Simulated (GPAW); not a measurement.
# SiC: the dielectric function

Moissanite 3C (SiC) in the cubic space group F4̄3m, with a = 4.358 Å. The response was computed with LDA in GPAW, in the random-phase approximation with local fields, on a mesh of 28 × 28 × 28 k-points, with Lorentzian lines of 0.20 eV full width, widened afterwards by a Gaussian of 0.27 eV to dampen the ripples of the k-mesh.

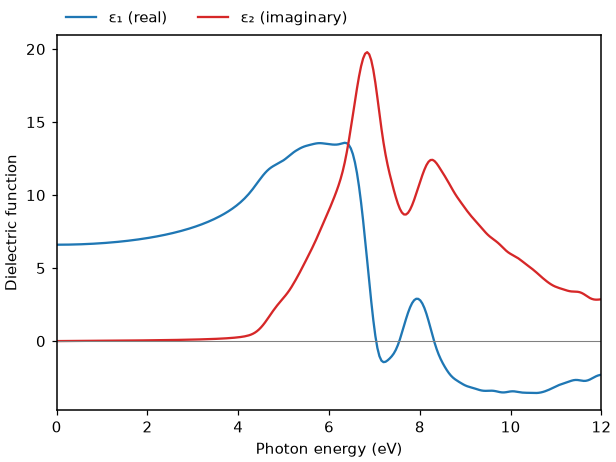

With the ions held still, the dielectric constant at zero frequency is 6.60; its root, 2.57, is the refractive index between the lattice vibrations and the gap. ε₂ is largest at 6.8 eV, where it reaches 19.8, with a further clear peak at 8.3 eV. ε₁ first turns negative at 7.0 eV. The smallest vertical gap on the mesh is 4.51 eV.

Small bumps, above all near the onset, can be left over from the k-mesh. The attraction between electron and hole is left out; it would move strength to lower energies. The smallest gap of all, 1.31 eV on the mesh, is indirect; the weak absorption that sets in there needs phonons and is missing here. LDA as a rule gives too small gaps, so direct absorption probably starts at a higher energy in the real crystal.

Measured cost of this study's runs, whether or not they are used above (GPAW, LDA, SiC, 2 atoms, cutoff 450 eV), all on 1 thread of AMD EPYC 9R45 (Zen 5), shared host:

| run | k-mesh | local-field cutoff | wall time |
| --- | --- | --- | --- |
| SCF | 9×9×9 | – | 1.6 s |
| states at fixed density | 28×28×28 | – | 29 s |
| dielectric function | 28×28×28 | 100 eV | 5.5 s |

Each time is that of one step. Some steps read the files of earlier runs, which need not all be listed here.
